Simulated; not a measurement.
# I_S (−1) in a 72-atom cell of CdS (P6_3mc), part 2 of 2

Wanted: the geometry of I_S at charge −1 in CdS (P6_3mc), and the states that it brings. We take a cell of 72 host atoms with 1 S taken out and 1 I put in.

Plane-wave PAW DFT, r2SCAN; relaxation and single points of a defect supercell at fixed charge in a uniform background.

So far: Set-up; Relaxation, r2SCAN.

## Step 3: Single point on the relaxed structure

Level of this step: plane-wave PAW DFT, r2SCAN; single point of a charged defect supercell on the structure relaxed with r2SCAN; PAW set soft_1.

Defect states can disperse in a cell of this size, so the energy is taken again at a 2×2×2 shifted mesh, on the relaxed structure. This run also reports how far each state near the gap is spread.

The sampling is now a 2×2×2 shifted mesh.

qm1.point/input.yaml reads:

```yaml
crystal:
  checkpoint: "../qm1.relax.run"
  host: checkpoint
total_charge: -1
basis:
  ecutwfc: 500
  xc_grid: 2
hamiltonian:
  xc: r2scan
  pseudopotentials: { kind: paw, paw: { folder: soft_1 } }
kpoints:
  mp_grid: { grid: [2, 2, 2], shift: [0.5, 0.5, 0.5] }
scf:
  occupations: { method: fermi_dirac, width: 0.01 }
  max_iter: 60
output:
  forces: true
  eigenvalues: true
  charged_corrections:
    epsilon: [6.29, 6.29, 6.38]
    static_epsilon: [9.82, 9.82, 10.49]
    defect_position: [0.555556, 0.444444, 0.438447]
  eigenstates: { localisation: true }
  populations: true
  band_densities: [{ bands: [v1, v1] }, { bands: [c1, c1] }]
  write_density: true
  write_potential: true
  volumetric_format: npy
checkpoint:
  read: "../qm1.relax.run"
  write: "../qm1.point.run"
  compress: false
  write_wavefunctions: false
  write_every: 100000
```

Launch:

```sh
dft run input.yaml --threads 32 --pin off --max-ram 56524MiB --backend cuda --events-out ev --progress --plain --runs-dir out --max-vram 78GiB
```

Numbers of over 12 decimals in the logs are rounded to 6 here.

Output:

```text
[...]
crystal.checkpoint: the structure is that of <dir>, a `relax` run, at its step 8: its result, under r2scan at a charge of -1 e; 72 atoms read, 0 with a starting moment; crystal.structure_sha256 for this input is
[...]
Crystal: 72 atoms, lattice volume = 1829.073 Å³
Basis set: ecut = 500 eV, 46549 PW (Γ), exchange–correlation on 192×192×200 points (8 copies of the dense FFT grid, shifted against one another)
Bands: 569, of which v1, the nominal top of the filled ones, is band 474 counted from 1 (473 counted from 0)
Symmetry: 1 space group operations
[...]
k-points: 4 of 8 (time reversal used)
[...]
Stability of the state it starts from, as read at its close in the unpolarized treatment: not read negative (Ritz values of 1 − χ₀K, real part plus size of imaginary part, from 0.95 to 2.7, by its mixing steps under no symmetry)
[...]
SCF iter   5: F=—  HF=-336935.905911 eV  |F-HF|=—  |Δ(HF+E_count)|=   2.79e-6  Δρ=9.67e-6  dr2=1.28e-6  dr2_τ=5.33e-8  ethr=8.88e-10  ⟨swp⟩=2.0  Hψ=4172  notcnv=0
[...]
SCF 1 converged in 6 iterations: F = -336935.905911 eV  dr2 = 5.64e-8
[...]
SCF converged after 6 iterations
[...]
--- Löwdin populations: 72 sites ---
  site symbol       q [e]
     0     Cd     18.7294
     1     Cd     18.7262
     2      S      7.1195
  [... 7 atoms left out ...]
    10      S      7.1196
  [... 15 atoms left out ...]
    26      S      7.1199
  [... 2 atoms left out ...]
    29     Cd     18.7636
  [... 2 atoms left out ...]
    32     Cd     18.7577
  [... 1 atom left out ...]
    34      I     17.5675
  [... 2 atoms left out ...]
    37     Cd     18.7640
  [... 4 atoms left out ...]
    42      S      7.1197
  [... 18 atoms left out ...]
    61     Cd     18.7656
  [... 4 atoms left out ...]
    66      S      7.1192
  [... 5 atoms left out ...]
  spilling = 0.007007 (of n_electrons = 948.000000)
--- Band densities, each state counted as filled ---
  window                                       electrons  max residual (eV)  cut levels
  bands: [v1, v1]                               2.000000             3.7e-9           0
  bands: [c1, c1]                               2.000000             5.7e-5           0
```

It took 7.4 s on 1 × NVIDIA GB200 with 32 threads of Arm Neoverse V2, shared host; peak memory 4.4 GiB.

In the SCF lines HF is the Harris–Foulkes energy and dr2 the Hartree energy of the density residual, in eV; the loop may stop once dr2 is under the threshold and the program's other checks hold. Hψ counts applications of the Hamiltonian.

Under r2SCAN at a 2×2×2 shifted mesh the largest force component on this structure is 0.03 eV/Å.

From eigenstates.tsv, first k-point; energies on the run's zero. The participation number counts the atoms that a state is spread over, of 72; bands count from 0.

```
spin  band  energy (eV)  occupation  participation  largest share on  share
both   468        6.026        2.00           43.7               S31   0.05
both   469        6.038        2.00           48.2               S15   0.05
both   470        6.053        2.00           41.4               S44   0.04
both   471        6.197        2.00           48.3               S20   0.03
both   472        6.240        2.00           47.7               S23   0.04
both   473        9.114        2.00           71.1              Cd37   0.02
both   474        9.681        0.00           54.4              Cd30   0.04
both   475        9.713        0.00           58.2              Cd38   0.04
both   476        9.954        0.00           69.3              Cd33   0.02
both   477       10.191        0.00           51.8              Cd33   0.07
both   478       10.216        0.00           45.9              Cd62   0.08
```

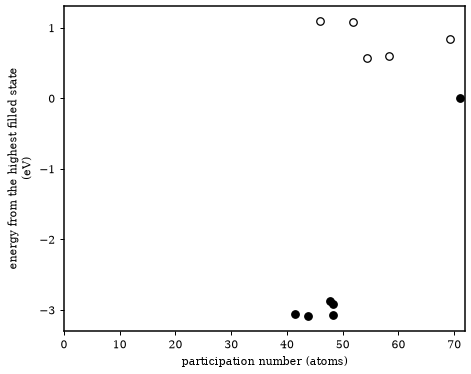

States next to the filling edge at the first k-point: energy against spread. Filled marks are occupied, open marks empty.

Under r2SCAN at the first k-point of a 2×2×2 shifted mesh, the highest filled state is spread over 71 of 72 atoms, and the lowest empty one, 0.57 eV above it, is spread over 54 of 72 atoms.

Löwdin populations of the atoms near the centre, and their excess over far atoms of the same element, which can also hold differences between inequivalent host sites (the log counts sites from 0):

| atom | distance from the centre (Å) | electrons | excess |
| --- | --- | --- | --- |
| I35 | 0.03 | 17.567 | - |
| Cd30 | 2.94 | 18.764 | 0.033 |
| Cd38 | 2.96 | 18.764 | 0.033 |
| Cd62 | 2.97 | 18.766 | 0.035 |
| Cd33 | 3.03 | 18.758 | 0.027 |
| S3 | 4.18 | 7.120 | -0.007 |
| S27 | 4.19 | 7.120 | -0.007 |
| S11 | 4.19 | 7.120 | -0.007 |

From the caveats of place-levels on the r2SCAN run of this state at a 2×2×2 shifted mesh, each cut to its opening words:

- charge −1: it parts from the run at its places by a charge that spreads by about 5.1 Å along one vector (1.9 Å or more is wide), by its potential at epsilon [6.29, 6.29, [...]
- charge −1: a band-filling correction moves a carrier to the host's band edge, which changes its energy by -1.534 eV
- charge −1: its alignment with the host at atomic sites is doubtful: the mean over the far sites moves by -0.0693 eV from their farther parts to their nearer, more than [...]
- charge −1: its displacements don't fall off away from the defect: farther atoms stand 0.023 Å off the host's places

## Step 4: Outcome

| Quantity | Value |
| --- | --- |
| charge | −1 |
| total moment | none, the run has no spin polarisation |
| energy gained in the first finished relaxation of this state as set up | 2.62 eV, from the randomly displaced start |
| largest displacement from the ideal sites | 0.49 Å |
| neighbours of I35 | Cd 2.96, Cd 2.97, Cd 2.97, Cd 3.01, S 4.18, S 4.19, S 4.19, S 4.20, S 4.20, S 4.20, S 4.20, S 4.20, S 4.20, S 4.24 Å |
| move of I35 off its site | 0.03 Å |
| highest filled state at the first k-point | spread over 71 of 72 atoms |
| lowest empty state at the first k-point | 0.57 eV above it, spread over 54 of 72 atoms |

In words: At charge −1 the cell relaxes by 2.62 eV from its start (a figure that depends in part on that start) in its first finished relaxation; after the last one (r2SCAN) atoms stand up to 0.49 Å from the ideal sites; at the first k-point the highest filled state is spread over 71 of 72 atoms and the lowest empty one lies 0.57 eV above it. place-levels (r2SCAN) holds charge −1 at 0 μB (lowest) and 2 μB (0.68 eV over the lowest), and puts (0/−1) at 1.64 eV (with band filling) above the valence top, with a gap of 1.63 eV. The energy fell by 2.618 eV from the randomly displaced start; against the sites as typed, Cd33 ends farthest off, by 0.49 Å, once the mean shift is taken out. Against a neutral run at the same places, place-levels reads the difference in charge as wide (5.09 Å where it is widest against the cell, wide from 1.87 Å); the carrier so read can be that of either run. Under r2SCAN at a 2×2×2 shifted mesh, the place-levels run that reads this state adds a band-filling term of -1.53 eV, which it does where it finds carriers beyond a band edge of the host. What this leaves open: r2SCAN makes the gap too small and tends to spread out bound carriers; spin–orbit coupling, which can matter with heavy atoms, is left out.

[Logs are printed without paths, hosts, clocks, repeated set-up lines and the standing remarks that a program may print on its own settings, such as how far it seeks lower states.]

[Hosts, paths, dates, database ids (printed as entryN), source tags and the programs' standing remarks are cut or masked in the printed files.]

[A defect's name tells the site on which it was built; relaxed atoms can leave that site.]

[For some hosts the program warned that the k-mesh of the response run may be too coarse for force constants and the static dielectric constant; such warnings are not shown here.]
